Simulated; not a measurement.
W15S32: single-point calculation (part 1 of 2)

The run: single-point calculation of W15S32 (defect cell, 47 atoms in the cell). Method and program: DFT, PBE, dispersion d3bj, plane waves, PAW, spin-polarised.

The structure derives from a Materials Project entry.

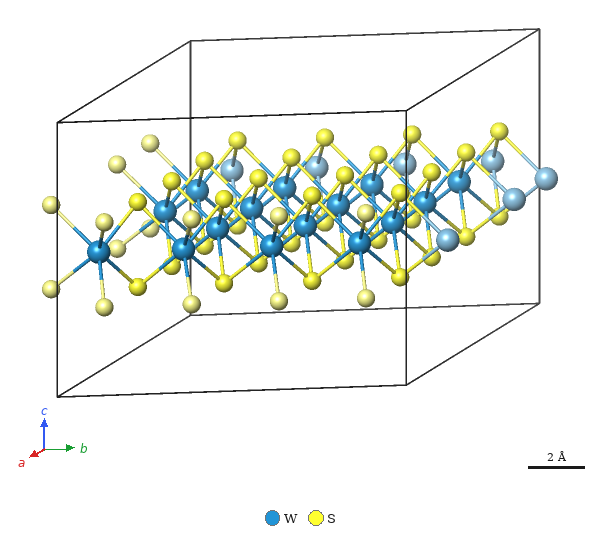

The input geometry (ball-and-stick view of the cell of the calculation, with the vacuum cut short, seen slightly off an axis; neighbours outside the cell are drawn fainter). An atom can appear more than once, as a periodic image.

### Key numbers

| quantity | value |
| --- | --- |
| outcome | converged |
| electrons treated | 402 |
| free energy | −184685.5724 eV |
| Fermi energy | 0.553 eV |
| gap on the k-point mesh | 0.35 eV |
| net moment of the cell | 0.00 μB |
| integrated absolute moment | 0.00 μB |
| largest force (length of the vector) | 0.017 eV/Å |
| hardware | 4 threads of Intel Xeon (Granite Rapids), 192 GiB of memory available, shared host |
| wall time | 2.8 min (CPU time 11 min) |
| peak memory | 8.9 GiB |

Settings chosen away from the usual ones: crystal.symmetry set to {"detect": false}; scf.mixing.preconditioner set to resta. Notes on the run: some starting moments were not kept. Spin–orbit coupling is left out, which matters for W.

### Input
```yaml
crystal:
  lattice:
    - [6.3194333884, -10.9455797038, 0.0]
    - [6.3194333884, 10.9455797038, 0.0]
    - [0.0, 0.0, 16.939467192]
  atoms:
    - { symbol: W, position: [0.4195060498, 0.0874470624, 0.0] }
    - { symbol: W, position: [0.1664602508, 0.0829205017, 0.0] }
    - { symbol: W, position: [0.9179410126, 0.0874470624, 0.0] }
    - { symbol: W, position: [0.6625529376, 0.3304939502, 0.0] }
    - { symbol: W, position: [0.4160785524, 0.3339214476, 0.0] }
    - { symbol: W, position: [0.1678428953, 0.3339214476, 0.0] }
    - { symbol: W, position: [0.9179410126, 0.3304939502, 0.0] }
    - { symbol: W, position: [0.6670794983, 0.5835397492, 0.0] }
    - { symbol: W, position: [0.4160785524, 0.5821571047, 0.0] }
    - { symbol: W, position: [0.1664602508, 0.5835397492, 0.0] }
    - { symbol: W, position: [0.9161580722, 0.5823161445, 0.0] }
    - { symbol: W, position: [0.6625529376, 0.8320589874, 0.0] }
    - { symbol: W, position: [0.4195060498, 0.8320589874, 0.0] }
    - { symbol: W, position: [0.1676838555, 0.8338419278, 0.0] }
    - { symbol: W, position: [0.9161580722, 0.8338419278, 0.0] }
    - { symbol: S, position: [0.8369422729, 0.1684711364, 0.9071848495], spin: 0.333 }
    - { symbol: S, position: [0.5815288636, 0.1684711364, 0.9071848495], spin: 0.333 }
    - { symbol: S, position: [0.3323653847, 0.1673556773, 0.9070382753] }
    - { symbol: S, position: [0.0849902926, 0.1673556773, 0.9070382753] }
    - { symbol: S, position: [0.831802085, 0.4136041701, 0.9079041134] }
    - { symbol: S, position: [0.5826443227, 0.4176346153, 0.9070382753] }
    - { symbol: S, position: [0.3333333333, 0.4166666667, 0.9064419124] }
    - { symbol: S, position: [0.0849902926, 0.4176346153, 0.9070382753] }
    - { symbol: S, position: [0.833549527, 0.6667747635, 0.9069102836] }
    - { symbol: S, position: [0.5826443227, 0.6650097074, 0.9070382753] }
    - { symbol: S, position: [0.3323653847, 0.6650097074, 0.9070382753] }
    - { symbol: S, position: [0.0832252365, 0.6667747635, 0.9069102836] }
    - { symbol: S, position: [0.831802085, 0.918197915, 0.9079041134] }
    - { symbol: S, position: [0.5815288636, 0.9130577271, 0.9071848495], spin: 0.333 }
    - { symbol: S, position: [0.3363958299, 0.918197915, 0.9079041134] }
    - { symbol: S, position: [0.0832252365, 0.916450473, 0.9069102836] }
    - { symbol: S, position: [0.8369422729, 0.1684711364, 0.0928151505], spin: 0.333 }
    - { symbol: S, position: [0.5815288636, 0.1684711364, 0.0928151505], spin: 0.333 }
    - { symbol: S, position: [0.3323653847, 0.1673556773, 0.0929617247] }
    - { symbol: S, position: [0.0849902926, 0.1673556773, 0.0929617247] }
    - { symbol: S, position: [0.831802085, 0.4136041701, 0.0920958866] }
    - { symbol: S, position: [0.5826443227, 0.4176346153, 0.0929617247] }
    - { symbol: S, position: [0.3333333333, 0.4166666667, 0.0935580876] }
    - { symbol: S, position: [0.0849902926, 0.4176346153, 0.0929617247] }
    - { symbol: S, position: [0.833549527, 0.6667747635, 0.0930897164] }
    - { symbol: S, position: [0.5826443227, 0.6650097074, 0.0929617247] }
    - { symbol: S, position: [0.3323653847, 0.6650097074, 0.0929617247] }
    - { symbol: S, position: [0.0832252365, 0.6667747635, 0.0930897164] }
    - { symbol: S, position: [0.831802085, 0.918197915, 0.0920958866] }
    - { symbol: S, position: [0.5815288636, 0.9130577271, 0.0928151505], spin: 0.333 }
    - { symbol: S, position: [0.3363958299, 0.918197915, 0.0920958866] }
    - { symbol: S, position: [0.0832252365, 0.916450473, 0.0930897164] }
  host:
    lattice:
      - [3.1597166942, 0.0, 0.0]
      - [-1.5798583471, 2.7363949259, 0.0]
      - [0.0, 0.0, 16.939467192]
    atoms:
      - { symbol: W, position: [0.3333333333, 0.6666666667, 0.0] }
      - { symbol: S, position: [0.6666666667, 0.3333333333, 0.9069626205] }
      - { symbol: S, position: [0.6666666667, 0.3333333333, 0.0930373795] }
  symmetry: { detect: false }
basis:
  ecutwfc: 420
  xc_grid: 2
kpoints:
  mp_grid: { grid: [2, 2, 2], shift: [0.0, 0.0, 0.0] }
hamiltonian:
  xc: pbe
  dispersion: d3bj
scf:
  occupations: { method: gaussian, width: 0.01 }
  mixing: { preconditioner: resta }
output:
  forces: true
  eigenvalues: true
magnetization:
  spin_polarized: true
```

Command:
```bash
dft run input.yaml --threads 4 --pin off --max-ram 10240MiB --backend cpu --events-out ev --progress --plain --runs-dir out
```

### Output
```
Engine: dft, x86_64-unknown-linux-gnu
Pseudopotentials: kind: paw
Pseudopotential: W, paw, valence charge 14, recommended cutoff 420 eV (normal), W.paw
Pseudopotential: S, paw, valence charge 6, recommended cutoff 420 eV (normal), S.paw
Functional definition: PBE
  parameter kappa = 0.804
  parameter beta = 0.06672455060314922
  exchange = pbe_x(kappa = kappa, mu = beta*pi^2/3)
  correlation = pbe_c(beta = beta)
Crystal: 47 atoms, lattice volume = 2343.401 Å³
Basis set: ecut = 420 eV, 45813 PW (Γ), exchange–correlation on 180×180×240 points (8 copies of the dense FFT grid, shifted against one another)
Bands: 249, of which v1, the nominal top of the filled ones, is band 201 counted from 1 (200 counted from 0)
Symmetry: 1 space group operations
k-points: 8
Non-local potential: W, projectors of the file, l = 0: 3, l = 1: 2, l = 2: 2, l = 3: 1
Non-local potential: S, projectors of the file, l = 0: 2, l = 1: 2, l = 2: 2
PAW form: soft (Blöchl's): semilocal exchange-correlation on the pseudo side does not see the compensation charge
PAW one-centre angular grid: W, 590 points (default); XC on 64 Gauss nodes
PAW one-centre angular grid: S, 110 points (default); XC on 64 Gauss nodes
Initial density: superposition of atomic densities (neutral atoms: chi_scale 0, normalization atom)
Starting moments: Σ|m| = 1.998 μB on 6 of 47 sites
Initial wavefunctions: pseudopotential atomic-orbital guess
Functional: x = pbe(κ = 0.804, μ = 0.2195149727645171), c = pbe(β = 0.06672455060314922)
SCF iter   1: F=—  HF=-184687.908156 eV  |F-HF|=—  |Δ(HF+E_count)|=         —  Δρ=1.46e-2 (↑1.41e-2 ↓1.46e-2)  dr2=2.16e1  dr2_m=9.82e-2  M=0.000 μB ∫|m|=0.261 μB  β_m=0.30  ethr=3.10e-3  ⟨swp⟩=7.8  Hψ=17931  notcnv=0  defer=46
Mixer restart at iter 1: flushing history
preconditioner: resta → Resta (q_TF=auto, 2.034 Å⁻¹)  ε∞=3.3, the Penn estimate 3.27345701108855  [insulator: Δε(μ)=0.112 eV  Ē_g=8.543 eV  σ=0.010 eV  W_gap=1.00  ℏωp=12.9 eV  vacuum switching on, ρ_ref=5.3e-3 e/Å³]
spin=Collinear: Resta preconditioning applied to the charge; magnetization (m = ρ↑ − ρ↓) channel mixes plain (no charge-response kernel on spin).
SCF iter   2: F=—  HF=-184685.695870 eV  |F-HF|=—  |Δ(HF+E_count)|=    2.21e0  Δρ=9.07e-3 (↑8.62e-3 ↓9.07e-3)  dr2=7.82e0  dr2_m=5.09e-2  M=0.000 μB ∫|m|=0.207 μB  β_m=0.47  ethr=3.10e-3  ⟨swp⟩=3.0  Hψ=6934  notcnv=0  defer=662
SCF iter   3: F=—  HF=-184685.507772 eV  |F-HF|=—  |Δ(HF+E_count)|=   1.88e-1  Δρ=3.74e-3 (↑3.53e-3 ↓3.74e-3)  dr2=1.41e0  dr2_m=7.13e-3  M=0.000 μB ∫|m|=0.092 μB  β_m=0.49  ethr=1.95e-3  ⟨swp⟩=3.0  Hψ=5881  notcnv=0  defer=662
SCF iter   4: F=—  HF=-184685.593397 eV  |F-HF|=—  |Δ(HF+E_count)|=   8.56e-2  Δρ=1.41e-3 (↑1.39e-3 ↓1.41e-3)  dr2=2.98e-1  dr2_m=7.95e-4  M=0.000 μB ∫|m|=0.047 μB  β_m=0.54  ethr=3.50e-4  ⟨swp⟩=4.2  Hψ=8487  notcnv=0  defer=656
SCF iter   5: F=—  HF=-184685.584956 eV  |F-HF|=—  |Δ(HF+E_count)|=   8.44e-3  Δρ=8.05e-4 (↑8.05e-4 ↓8.01e-4)  dr2=1.79e-1  dr2_m=1.25e-4  M=0.000 μB ∫|m|=0.025 μB  β_m=0.49  ethr=7.41e-5  ⟨swp⟩=3.0  Hψ=5856  notcnv=0  defer=656
SCF iter   6: F=—  HF=-184685.568589 eV  |F-HF|=—  |Δ(HF+E_count)|=   1.64e-2  Δρ=2.25e-4 (↑2.25e-4 ↓2.21e-4)  dr2=8.52e-3  dr2_m=1.25e-5  M=0.000 μB ∫|m|=0.014 μB  β_m=0.62  ethr=4.45e-5  ⟨swp⟩=2.1  Hψ=4445  notcnv=0  defer=656
SCF iter   7: F=—  HF=-184685.572446 eV  |F-HF|=—  |Δ(HF+E_count)|=   3.86e-3  Δρ=1.44e-4 (↑1.44e-4 ↓1.43e-4)  dr2=5.47e-3  dr2_m=1.77e-6  M=0.000 μB ∫|m|=0.006 μB  β_m=0.54  ethr=2.12e-6  ⟨swp⟩=2.1  Hψ=6318  notcnv=0  defer=656
SCF iter   8: F=—  HF=-184685.572387 eV  |F-HF|=—  |Δ(HF+E_count)|=   5.91e-5  Δρ=6.21e-5 (↑6.21e-5 ↓5.94e-5)  dr2=7.33e-4  dr2_m=6.20e-7  M=0.000 μB ∫|m|=0.004 μB  β_m=0.58  ethr=1.36e-6  ⟨swp⟩=2.2  Hψ=5324  notcnv=0  defer=656
SCF iter   9: F=—  HF=-184685.572441 eV  |F-HF|=—  |Δ(HF+E_count)|=   5.41e-5  Δρ=2.15e-5 (↑2.10e-5 ↓2.15e-5)  dr2=1.14e-4  dr2_m=7.55e-8  M=0.000 μB ∫|m|=0.002 μB  β_m=0.58  ethr=1.82e-7  ⟨swp⟩=2.0  Hψ=5936  notcnv=0  defer=656
SCF iter  10: F=—  HF=-184685.572438 eV  |F-HF|=—  |Δ(HF+E_count)|=   2.95e-6  Δρ=1.33e-5 (↑1.30e-5 ↓1.33e-5)  dr2=5.41e-5  dr2_m=2.33e-8  M=0.000 μB ∫|m|=0.001 μB  β_m=0.56  ethr=2.84e-8  ⟨swp⟩=2.0  Hψ=5745  notcnv=0  defer=656
SCF iter  11: F=—  HF=-184685.572434 eV  |F-HF|=—  |Δ(HF+E_count)|=   4.60e-6  Δρ=5.21e-6 (↑5.21e-6 ↓4.80e-6)  dr2=3.99e-6  dr2_m=9.61e-9  M=0.000 μB ∫|m|=0.001 μB  β_m=0.58  ethr=1.35e-8  ⟨swp⟩=2.0  Hψ=5553  notcnv=0  defer=656
SCF iter  12: F=—  HF=-184685.572434 eV  |F-HF|=—  |Δ(HF+E_count)|=   5.25e-7  Δρ=2.43e-6 (↑2.43e-6 ↓2.21e-6)  dr2=1.38e-6  dr2_m=2.54e-9  M=0.000 μB ∫|m|=0.000 μB  β_m=0.57  ethr=9.92e-10  ⟨swp⟩=2.0  Hψ=6064  notcnv=0  defer=656
SCF iter  13: F=—  HF=-184685.572434 eV  |F-HF|=—  |Δ(HF+E_count)|=   1.16e-7  Δρ=1.26e-6 (↑1.05e-6 ↓1.26e-6)  dr2=3.88e-7  dr2_m=6.59e-10  M=0.000 μB ∫|m|=0.000 μB  β_m=0.54  ethr=3.42e-10  ⟨swp⟩=2.0  Hψ=5454  notcnv=0  defer=656
SCF iter  14: F=—  HF=-184685.572434 eV  |F-HF|=—  |Δ(HF+E_count)|=   8.44e-9  Δρ=6.53e-7 (↑5.94e-7 ↓6.53e-7)  dr2=1.33e-7  dr2_m=2.05e-10  M=0.000 μB ∫|m|=0.000 μB  β_m=0.49  ethr=9.65e-11  ⟨swp⟩=2.0  Hψ=5497  notcnv=0  defer=656
SCF iter  15: F=-184685.572434 eV  HF=-184685.572434 eV  |F-HF|=9.37e-9  |Δ(HF+E_count)|=   2.10e-9  Δρ=3.87e-7 (↑3.87e-7 ↓3.51e-7)  dr2=2.35e-8  dr2_m=1.11e-10  M=0.000 μB ∫|m|=0.000 μB  ethr=2.49e-11  ⟨swp⟩=14.8  Hψ=19146  notcnv=0
SCF 1 converged in 15 iterations: F = -184685.572434 eV  dr2 = 2.35e-8
  greatest PAW one-centre occupation: 1.000 electrons in one spin orbital (limit 2), on the W atom at site 0 (counted from 0), in its partial waves of l = 0
```

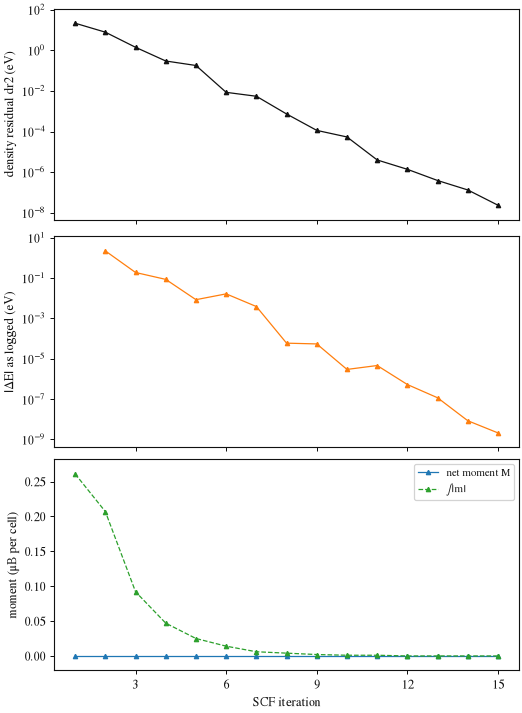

Convergence of the self-consistent field: density residual dr2, size of the energy change and magnetic moment against the SCF iteration. The residual falls at every step. The net moment stays at 0.0 μB per cell, and ∫|m| falls to zero.

```
WARN: the starting moments were not kept: the SCF closed with an absolute magnetisation of 7.8e-5 μB, where they sum to 1.998 μB in size (6 sites). That is at most 0.1 of that sum. Measured as dr2_m measures the in/out step, that magnetisation stands 6.9e-11 eV from none, at or under the dr2_threshold of 1.0e-7 eV: it is no larger than a step whose dr2_m would equal this threshold. The system may hold no moment; this SCF shows only that its start led to no more than that. To try another start: raise the starting moments (crystal.atoms[].spin, magnetization.per_species, magnetization.initial_magnetization, or on a non-collinear deck that types none of these the spinor_matrix: blocks that start its atoms; where the total moment is fixed, keep their sum and leave initial_magnetization as it is; typed ones take the place of any that the run laid by itself, positive ones on a crystal's lanthanoids without a Hubbard term where scf.initial_density.shell_occupations: [] is typed) or, if the notice of its spin-set hold's release reads "site moments contracting" or "site moments show no strong build", lengthen the hold (scf.mixing.spin_hold: { on: { confirm: 4 } }). Each may lead to a state that holds a moment. A second SCF, from the converged charge density, with the starting moments and any scf.initial_density.shell_occupations laid on it anew, would have followed, and was not run: the deck does not ask for one (magnetization.retry_lost_moments is false, the default). To let it run, set magnetization.retry_lost_moments: true and run the deck again, where that key's refused combinations let it; where memory then withholds it, that run's warning says so.
SCF converged after 15 iterations
the last check of whether an eigenvalue changes by more than its tolerance under the output density was not made (no_room)
Magnetization: 0.0000 μB (201.0000 up, 201.0000 down)
Absolute magnetization: 0.0001 μB (∫|ρ↑−ρ↓|, with the PAW one-centre terms)
Spin contamination: 0.0000 ħ² per cell (⟨S²⟩ above its minimum at these occupations)
Per-site moments (μB) at R_I (Å): [(-3.2193257830611446e-6, 0.9776339574969272), (1.1157785695532392e-6, 0.991519479956544), (-3.306827441080019e-6, 0.9776339571607464), (-3.260089140450737e-6, 0.9776339574969272), (8.552073968731531e-7, 0.9928144847773374), (8.801600838627668e-7, 0.9928144840960287), (-3.278569868886515e-6, 0.9776339574969625), (1.1161978580994724e-6, 0.991519479956544), (8.419186729410109e-7, 0.9928144840960289), (1.1654491285127163e-6, 0.9915194802979903), (5.82736149469235e-7, 0.9960546108422649), (-3.315293726788963e-6, 0.9776339571607466), (-3.240502491145993e-6, 0.9776339574969625), (6.160828936399066e-7, 0.9960546108422652), (5.843372370710901e-7, 0.9960546111837428), (1.2625457219499135e-6, 0.9776339571607466), (1.269780723657704e-6, 0.9776339574969272), (1.955250773135191e-7, 0.9915194802938854), (1.967666451763837e-7, 0.991519479956544), (8.573659079168608e-7, 0.9971832320575124), (1.9798092216786633e-7, 0.9915194802938856), (4.1642545569582476e-8, 0.9928144840960287), (1.9136974265073633e-7, 0.9915194802979904), (-1.7961338290414278e-7, 0.994002703394555), (2.07215867428339e-7, 0.991519479956544), (1.9570044171474466e-7, 0.9915194802979903), (-1.885094082596387e-7, 0.9940027030548628), (8.648712573828082e-7, 0.9971832320592685), (1.2211860923912329e-6, 0.9776339571607467), (8.417793039533551e-7, 0.9971832320575124), (-1.8634099494836196e-7, 0.9940027033945558), (1.4327125317613324e-6, 0.9776339571607464), (1.40125326812815e-6, 0.9776339574969272), (1.9566023044744132e-7, 0.9915194802938854), (1.9809106111561386e-7, 0.9915194799565441), (8.502058023876452e-7, 0.9971832320575125), (1.9827353679559873e-7, 0.9915194802938856), (3.885678910111657e-8, 0.9928144840960292), (1.925841410945532e-7, 0.9915194802979904), (-1.7925765396464987e-7, 0.9940027033945552), (2.1060122840415267e-7, 0.9915194799565441), (1.9837237300672245e-7, 0.9915194802979904), (-1.879105915368816e-7, 0.994002703054863), (8.573682713091163e-7, 0.9971832320592685), (1.4413050512057922e-6, 0.9776339571607466), (8.342798020167527e-7, 0.9971832320575124), (-1.8816780117409173e-7, 0.9940027033945558)]
Free energy (F): -184685.572434 eV
Harris-Foulkes:  -184685.572434 eV  (|F-HF|=9.37e-9)
Internal energy: -184685.572434 eV  (E = F + TS)
E sigma→0 (E₀):  -184685.572434 eV
Fermi energy:    0.553240 eV
--- Per-component energies (eV) ---
  E_band       = -7116.480310
  E_kinetic    = 10199.654468
  E_local      = -187093.514514  (includes V_loc(G=0)·N_el)
  E_nonlocal   = 917.768973
  E_hartree    = 88643.379668
  E_xc         = -7120.695277
  E_vxc        = -6391.845746  (∫ρ·V_xc dr)
  E_paw        = -147646.768915  (= ΣΔE_a)
  E_vpaw       = -2035.271150  (= ΣTr[D̂ρ^β])
  E_aug_tail   = -0.000919  (compensation charges beyond the density's cutoff)
  E_ewald      = 57428.769994
  E_disp       = -14.165911  (pairwise vdW)
  E_smearing   = -0.000000  (= −TS)
  E_closure    = 0.000000  (closes the sum)
  Σ components = -184685.572434   (vs F -184685.572434, Δ=0.00e0)
```
